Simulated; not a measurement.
## a single layer of TiNbS₄ (space group of the slab cell P2/m): the states at the Fermi level

```
Ti Nb S
1.0
     5.91130    0.00000    0.00000
     0.00000    3.40186    0.00000
     0.00000    0.00000   15.98407
Ti Nb S
1 1 4
Cartesian
  2.9556 1.7009 7.9920
  0.0000 0.0000 7.9920
  1.0187 1.7009 9.4841
  1.9980 0.0000 6.5391
  3.9133 0.0000 9.4450
  4.8926 1.7009 6.5000
```

The calculation used DFT PBE, spin-orbit coupling, plane waves, PAW; levels and slopes on a k mesh at the converged density. Non-magnetic. With an inversion centre and no moment every band is doubly degenerate; a pair is shown and named once. k mesh for the levels: 16×26×1. Unrelaxed database geometry. The cell comes from a database of computed structures, not from a measurement.

Part 1: The sheets

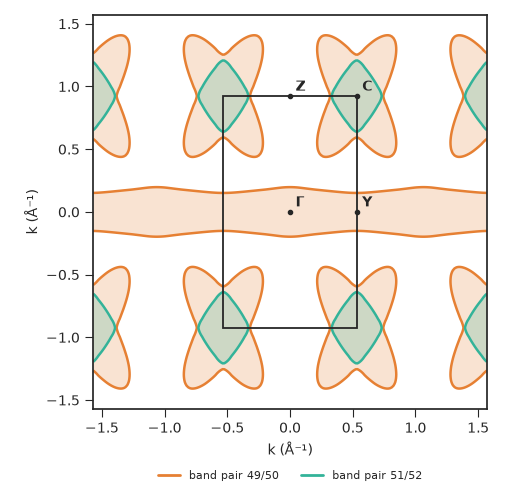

Fermi surface of this layer. Contours mark where each band crosses the level; filled states are shaded.

> What does each sheet look like, and where are the electron and hole pockets?

Two doubly degenerate bands cross the Fermi level.

Band pair 49/50: one electron closed contour centred at C (24 % of the zone) and open lines that run across the zone parallel to Γ–Y. Band pair 51/52: one electron pocket centred at C (6.9 % of the zone).

> How large is the density of states at the Fermi level?

The density of states at the Fermi level is 2.4 states/eV per primitive cell.

Part 2: Shifting the Fermi level

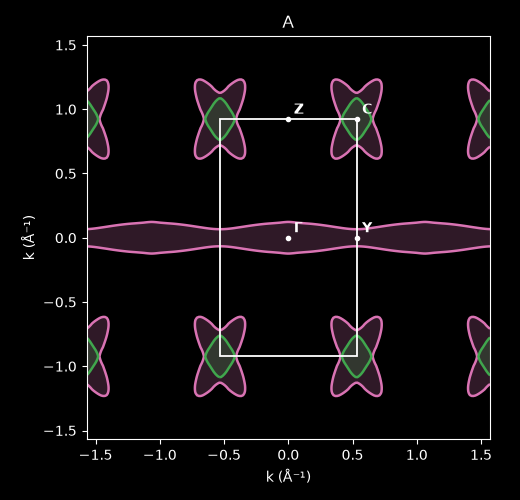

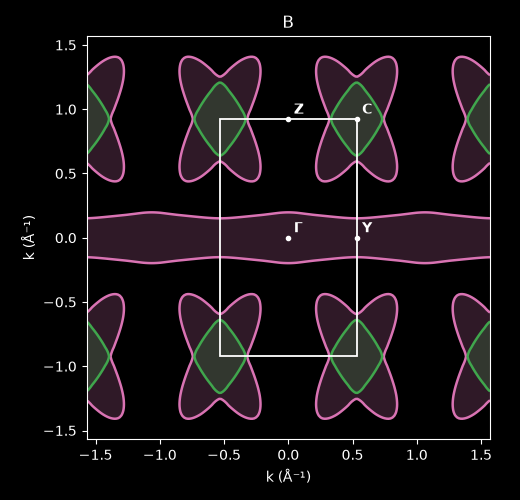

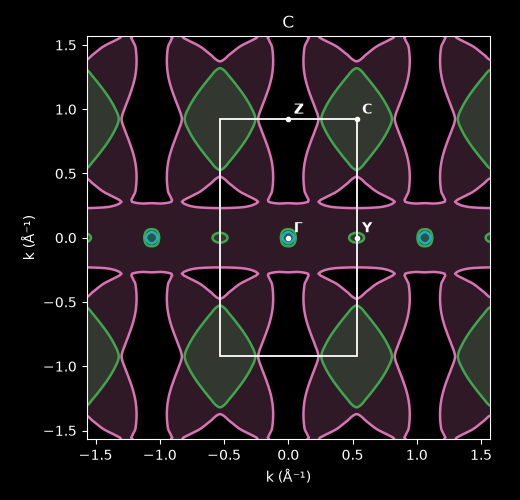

Constant-energy contours of this layer at the Fermi level, 0.25 eV below it and 0.25 eV above it, in shuffled order (rigid bands, one colour a band; states under the level are shaded).

> Order the panels by energy.

A lies 0.25 eV below, B is the Fermi surface and C lies 0.25 eV above: electron regions grow and hole regions shrink with energy.

> What does the calculation give for the electrons per cell that each shift takes, and for the density of states?

Lowering the level removes 0.56 electrons per primitive cell and raising it adds 0.73. The density of states goes from 2.2 through 2.4 to 4.4 states/eV.

Part 3: Cuts and bands

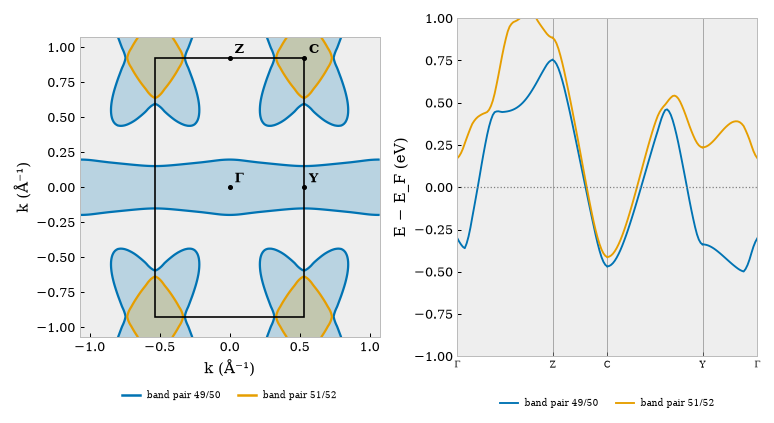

This layer: cut through the Fermi surface in the plane of the sheet, filled states shaded, and the bands that cross the Fermi level.

> For each band, read its level at the labelled points (eV from the Fermi level).

```json
{"band": "band pair 49/50", "Γ": "−0.30", "Z": "+0.75", "Y": "−0.34", "C": "−0.47"}
{"band": "band pair 51/52", "Γ": "+0.17", "Z": "+0.89", "Y": "+0.24", "C": "−0.41"}
```

Negative values are filled states.

Without a Hubbard term a metal in such a compound can be an artefact; the real solid may be a magnetic insulator. Necks and pockets thinner than about two mesh steps aren't resolved, so separate pockets may in truth be joined.

Cost: 4.4 min on 2 threads of Intel(R) Xeon(R) 6975P-C (Granite Rapids) (shared host), peak memory 2.6 GiB.
